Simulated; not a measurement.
# CH₂ (singlet): one geometry, many settings at scale of all distances = 0.877

What do other methods and options give for CH₂ (singlet) at this geometry, and how long do they take?

Computed with an electronic-structure code, Gaussian basis. Level: the settings change from run to run.

14 further runs of the same task are left out: 9 that didn't finish, 5 set aside as unsound or not needed.

## Step 1: The system

The geometry derives from a PBE0/def2-TZVP stationary point (not a proven minimum). All distances are scaled together.

3 atoms, charge 0, spin multiplicity 1.

Atoms are counted from 1 here; the program's logs count them from 0.

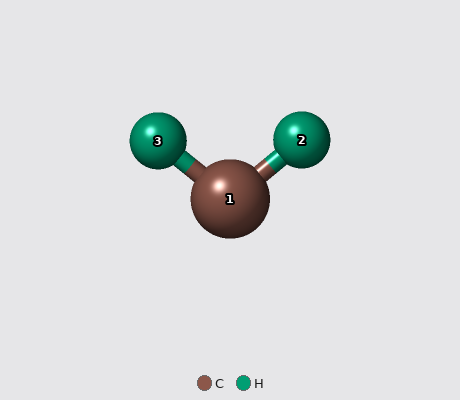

The geometry (carbon brown, hydrogen teal); atoms are numbered from 1 in the order of the file.

## Step 2: CCSDT(Q)/B on RHF/cc-pVDZ

in.yaml reads:

```yaml
crystal:
  periodic: [false, false, false]
  atoms:
    - {symbol: C, position_ang: [0.000000, -0.088631, 0.000000]}
    - {symbol: H, position_ang: [0.000000, 0.528070, -0.756056]}
    - {symbol: H, position_ang: [0.000000, 0.528070, 0.756056]}
basis:
  gaussian: {orbitals: cc-pVDZ, point_charges: [{charge: -1.00, position_ang: [4.534, 0.683, 0.007]}]}
magnetization: {spin_polarized: false}
correlation: {method: ccsdt_q_b, electrons: all}
accuracy: high
output: {forces: true}
```

Command:

```sh
dft run in.yaml --threads 1 --pin off --events-out ev --progress --plain --max-ram 2393MiB
```

Standard output (excerpt; [...] marks lines left out):

```text
Functional definition: HF
  name "HF"
  cite "Fock, Z. Phys. 61, 126 (1930) doi:10.1007/BF01340294"
  parent pbe
[...]
462 factors; integrals over basis functions are off by at most 2.5e-9 eV
[...]
mean field -1057.36736066 eV, -38.8575337949 hartree, gradient 2.2e-8 eV, S^2 0.000000; 0 other end points of the search recorded, 0 dependent functions left out; unrestricted orbitals would lower it
reference -1057.36736066 eV, -38.8575337949 hartree; 4, 4 occupied and 20, 20 virtual orbitals, 462 factors
second order -2.94731135 eV of doubles, -0.00000000 eV of singles
cycle   1  -3.43137349 eV  change   -4.8e-1 eV  update   5.0e-2
[...]
cycle  26  -3.74344972 eV  change  -5.1e-10 eV  update  3.9e-10
perturbative correction -0.00372361 eV, -0.0001368400 hartree
[...]
Total energy: -1061.11453398 eV, -38.9952398745 hartree
Atom 0 at     0.000000    -0.088631     0.000000 Å, force    -0.281714    -8.403894     0.000190 eV/Å
Atom 1 at     0.000000     0.528070    -0.756056 Å, force     0.177963     4.184311    -5.738167 eV/Å
Atom 2 at     0.000000     0.528070     0.756056 Å, force     0.177792     4.183795     5.738119 eV/Å
Dipole moment:     0.055023     0.406669     0.000107 e Å
```

Wall time 7 s (1 thread of Arm Neoverse V2, shared host); peak memory 0.27 GiB.

From the report: correlation -3.7472 eV; T1 0.007; largest double amplitude 0.17.

## Step 3: NEVPT2(2,10)/def2-mTZVP

in.yaml reads:

```yaml
crystal:
  periodic: [false, false, false]
  atoms:
    - {symbol: C, position_ang: [0.000000, -0.088631, 0.000000]}
    - {symbol: H, position_ang: [0.000000, 0.528070, -0.756056]}
    - {symbol: H, position_ang: [0.000000, 0.528070, 0.756056]}
basis:
  gaussian: {orbitals: def2-mTZVP, fitting: {mean_field: def2-universal-jkfit}}
correlation: {method: sc_nevpt2, electrons: valence, active_space: {window: {electrons: 2, orbitals: 10}, states: [{multiplicity: 1, weights: [0.5, 1, 1, 0.5]}], root: 3}}
```

The command is unchanged.

Standard output (excerpt; [...] marks lines left out):

```text
Functional definition: HF
  name "HF"
  cite "Fock, Z. Phys. 61, 126 (1930) doi:10.1007/BF01340294"
  parent pbe
[...]
111 factors; integrals over basis functions are off by at most 2.0e-1 eV
[...]
mean field -1057.50707302 eV, -38.8626681296 hartree, gradient 9.0e-7 eV, S^2 0.000000; 0 other end points of the search recorded, 0 dependent functions left out; unrestricted orbitals would lower it
reference -1057.50707302 eV, -38.8626681296 hartree; 4, 4 occupied and 21, 21 virtual orbitals, 111 factors
state -1058.20900401 eV, -38.8884636174 hartree
state -1056.43547786 eV, -38.8232877336 hartree
state -1053.43603299 eV, -38.7130601677 hartree
state -1049.62997689 eV, -38.5731901858 hartree
state -1058.20900401 eV, -38.8884636174 hartree; corrected -1060.39411410 eV, -38.9687649322 hartree
state -1056.43547786 eV, -38.8232877336 hartree; corrected -1058.77649020 eV, -38.9093183505 hartree
state -1053.43603299 eV, -38.7130601677 hartree; corrected -1055.73587952 eV, -38.7975779689 hartree
state -1049.62997689 eV, -38.5731901858 hartree; corrected -1051.95314907 eV, -38.6585651888 hartree
Total energy: -1051.95314907 eV, -38.6585651888 hartree
```

Run time: 0.81 s. Hardware: 1 thread of Arm Neoverse V2, shared host.

From the report: 36 determinants; active occupations (of the averaged states) 0.97, 0.84, 0.17, 0.01, 0.01, 0.00, 0.00, 0.00, 0.00, 0.00.

## Step 4: BCCD on UHF/cc-pVTZ-DK

in.yaml reads:

```yaml
crystal:
  periodic: [false, false, false]
  atoms:
    - {symbol: C, position_ang: [0.000000, -0.088631, 0.000000]}
    - {symbol: H, position_ang: [0.000000, 0.528070, -0.756056]}
    - {symbol: H, position_ang: [0.000000, 0.528070, 0.756056]}
basis:
  gaussian: {orbitals: cc-pVTZ-DK}
magnetization: {spin_polarized: true, initial_magnetization: 0}
correlation: {method: bccd, electrons: outside_noble_gas, diis_vectors: 1}
accuracy: high
scf: {lower_state_search: off}
output: {forces: true}
```

The command is unchanged.

Standard output (excerpt; [...] marks lines left out):

```text
Functional definition: HF
  name "HF"
  cite "Fock, Z. Phys. 61, 126 (1930) doi:10.1007/BF01340294"
  parent pbe
[...]
908 factors; integrals over basis functions are off by at most 2.8e-9 eV
[...]
mean field -1058.64710505 eV, -38.9045635336 hartree, gradient 2.8e-8 eV, S^2 0.739846; 1 other end points of the search recorded, 0 dependent functions left out
1 core orbitals not correlated: weight in the atoms' cores, before any rotation towards them, 1.000 or more for the frozen orbitals, at most 0.000 for the correlated occupied ones
reference -1058.64710505 eV, -38.9045635336 hartree; 3, 3 occupied and 54, 54 virtual orbitals, 908 factors
second order -3.34266211 eV of doubles, -0.00000000 eV of singles
cycle   1  -3.75446476 eV  change   -4.1e-1 eV  update   3.9e-2
[...]
cycle  99  -3.90680775 eV  change  -1.5e-11 eV  update  6.8e-10
[...]
Total energy: -1062.55391280 eV, -39.0481360705 hartree
Relativity: scalar
Atom 0 at     0.000000    -0.088631     0.000000 Å, force     0.000000    -5.719759     0.000000 eV/Å
Atom 1 at     0.000000     0.528070    -0.756056 Å, force    -0.000000     2.859880    -5.153812 eV/Å
Atom 2 at     0.000000     0.528070     0.756056 Å, force    -0.000000     2.859880     5.153812 eV/Å
Dipole moment:    -0.000000     0.313952    -0.000000 e Å
Checks for a lower state left out: starts, cluster_reference, orbital_swaps, neighbouring_geometries, increment
```

Run time: 18 s. Hardware: 1 thread of Arm Neoverse V2, shared host; peak memory 0.5 GiB.

From the report: ⟨S²⟩ of the determinant 0.740 (pure singlet: 0.00); correlation -3.9068 eV; largest double amplitude 0.03. The determinant is far from a pure spin state, so its energy mixes those of several spin states (harmless only where they are near-degenerate, as at dissociation).

## Step 5: CCSDT(Q) on UHF/cc-pVDZ

in.yaml reads:

```yaml
crystal:
  periodic: [false, false, false]
  atoms:
    - {symbol: C, position_ang: [0.000000, -0.088631, 0.000000]}
    - {symbol: H, position_ang: [0.000000, 0.528070, -0.756056]}
    - {symbol: H, position_ang: [0.000000, 0.528070, 0.756056]}
basis:
  gaussian: {orbitals: cc-pVDZ}
magnetization: {spin_polarized: true, initial_magnetization: 0}
correlation: {method: ccsdt_q, electrons: all, diis_vectors: 12}
scf: {lower_state_search: full}
output: {forces: true}
```

Launched as before.

Standard output (excerpt; [...] marks lines left out):

```text
Functional definition: HF
  name "HF"
  cite "Fock, Z. Phys. 61, 126 (1930) doi:10.1007/BF01340294"
  parent pbe
[...]
419 factors; integrals over basis functions are off by at most 1.9e-7 eV
[...]
mean field -1057.79514868 eV, -38.8732547147 hartree, gradient 3.6e-6 eV, S^2 0.737222; 11 other end points of the search recorded, 0 dependent functions left out
determinant -1057.79514868 eV, -38.8732547147 hartree, with singles and doubles -1061.01770021 eV, -38.9916812992 hartree
determinant -1057.00309080 eV, -38.8441471245 hartree, with singles and doubles -1060.63418107 eV, -38.9775872306 hartree
determinant -1057.79514868 eV, -38.8732547147 hartree, with singles and doubles -1061.02022719 eV, -38.9917741640 hartree
determinant -1057.00309080 eV, -38.8441471245 hartree, with singles and doubles -1060.65896759 eV, -38.9784981186 hartree
determinant -1057.24237709 eV, -38.8529407336 hartree, with singles and doubles -1060.90578778 eV, -38.9875685932 hartree
reference -1057.79514868 eV, -38.8732547147 hartree; 4, 4 occupied and 20, 20 virtual orbitals, 419 factors
second order -2.63933780 eV of doubles, -0.00000000 eV of singles
cycle   1  -3.06647626 eV  change   -4.3e-1 eV  update   4.1e-2
[...]
cycle  22  -3.20220101 eV  change    2.1e-7 eV  update   1.4e-7
perturbative correction -0.00607456 eV, -0.0002232360 hartree
[...]
Total energy: -1061.00342426 eV, -38.9911566675 hartree
Atom 0 at     0.000000    -0.088631     0.000000 Å, force    -0.000000    -8.377758    -0.000000 eV/Å
Atom 1 at     0.000000     0.528070    -0.756056 Å, force     0.000000     4.188879    -5.771451 eV/Å
Atom 2 at     0.000000     0.528070     0.756056 Å, force     0.000000     4.188879     5.771451 eV/Å
Dipole moment:     0.000000     0.398370    -0.000000 e Å
```

It took 29 s on 1 thread of Arm Neoverse V2, shared host; peak memory 0.29 GiB.

From the report: ⟨S²⟩ of the determinant 0.737 (pure singlet: 0.00); correlation -3.2083 eV; T1 0.159; largest double amplitude 0.29. The determinant is far from a pure spin state, so its energy mixes those of several spin states (harmless only where they are near-degenerate, as at dissociation).

## Step 6: CCSDT(Q)/B on UHF/cc-pVDZ

Edit in.yaml of step 5 so:

```diff
@@ -9,4 +9,5 @@
 magnetization: {spin_polarized: true, initial_magnetization: 0}
-correlation: {method: ccsdt_q, electrons: all, diis_vectors: 12}
-scf: {lower_state_search: full}
+hamiltonian: {pseudopotentials: {relativity: scalar}}
+correlation: {method: ccsdt_q_b, electrons: all}
+scf: {omitted_lower_state_checks: [cluster_reference]}
 output: {forces: true}
```

Launched as before.

Standard output (excerpt; [...] marks lines left out):

```text
Functional definition: HF
  name "HF"
  cite "Fock, Z. Phys. 61, 126 (1930) doi:10.1007/BF01340294"
  parent pbe
[...]
419 factors; integrals over basis functions are off by at most 1.9e-7 eV
[...]
mean field -1058.18196510 eV, -38.8874699560 hartree, gradient 3.6e-6 eV, S^2 0.736675; 8 other end points of the search recorded, 0 dependent functions left out
reference -1058.18196510 eV, -38.8874699560 hartree; 4, 4 occupied and 20, 20 virtual orbitals, 419 factors
second order -2.63957140 eV of doubles, -0.00000000 eV of singles
cycle   1  -3.06675132 eV  change   -4.3e-1 eV  update   4.1e-2
[...]
cycle  20  -3.20349792 eV  change    3.5e-7 eV  update   1.2e-7
perturbative correction -0.00570469 eV, -0.0002096435 hartree
[...]
Total energy: -1061.39116772 eV, -39.0054059768 hartree
Relativity: scalar
Atom 0 at     0.000000    -0.088631     0.000000 Å, force    -0.000000    -8.365948     0.000000 eV/Å
Atom 1 at     0.000000     0.528070    -0.756056 Å, force     0.000000     4.182974    -5.762542 eV/Å
Atom 2 at     0.000000     0.528070     0.756056 Å, force     0.000000     4.182974     5.762542 eV/Å
Dipole moment:     0.000000     0.398158    -0.000000 e Å
Checks for a lower state left out: cluster_reference
```

Run time: 30 s. Hardware: 1 thread of Arm Neoverse V2, shared host; peak memory 0.31 GiB.

From the report: ⟨S²⟩ of the determinant 0.737 (pure singlet: 0.00); correlation -3.2092 eV; T1 0.159; largest double amplitude 0.29. The determinant is far from a pure spin state, so its energy mixes those of several spin states (harmless only where they are near-degenerate, as at dissociation).

## Step 7: All runs side by side

| level | correlated | functions | energy (eV) | time |
| --- | --- | --- | --- | --- |
| CCSDT(Q)/B on RHF/cc-pVDZ (beside a point charge) | all | 24 | -1061.1145 | 7 s |
| NEVPT2(2,10)/def2-mTZVP (excited root 3 of an average) | valence | 25 | -1051.9531 | 0.81 s |
| BCCD on UHF/cc-pVTZ-DK | outside noble gas | 58 | -1062.5539 | 18 s |
| CCSDT(Q) on UHF/cc-pVDZ | all | 24 | -1061.0034 | 29 s |
| CCSDT(Q)/B on UHF/cc-pVDZ (relativity set) | all | 24 | -1061.3912 | 30 s |

## Step 8: Outcome

| quantity | value |
| --- | --- |
| runs | 5 |
| quickest | NEVPT2(2,10)/def2-mTZVP (excited root 3 of an average), 0.81 s |
| slowest | CCSDT(Q)/B on UHF/cc-pVDZ (relativity set), 30 s |

Total energies in different bases, with other cores or another treatment of relativity can't be set against each other. CCSDT(Q)/B on UHF/cc-pVDZ (relativity set) took 36 times as long as NEVPT2(2,10)/def2-mTZVP (excited root 3 of an average); the jobs differ in more than the method.
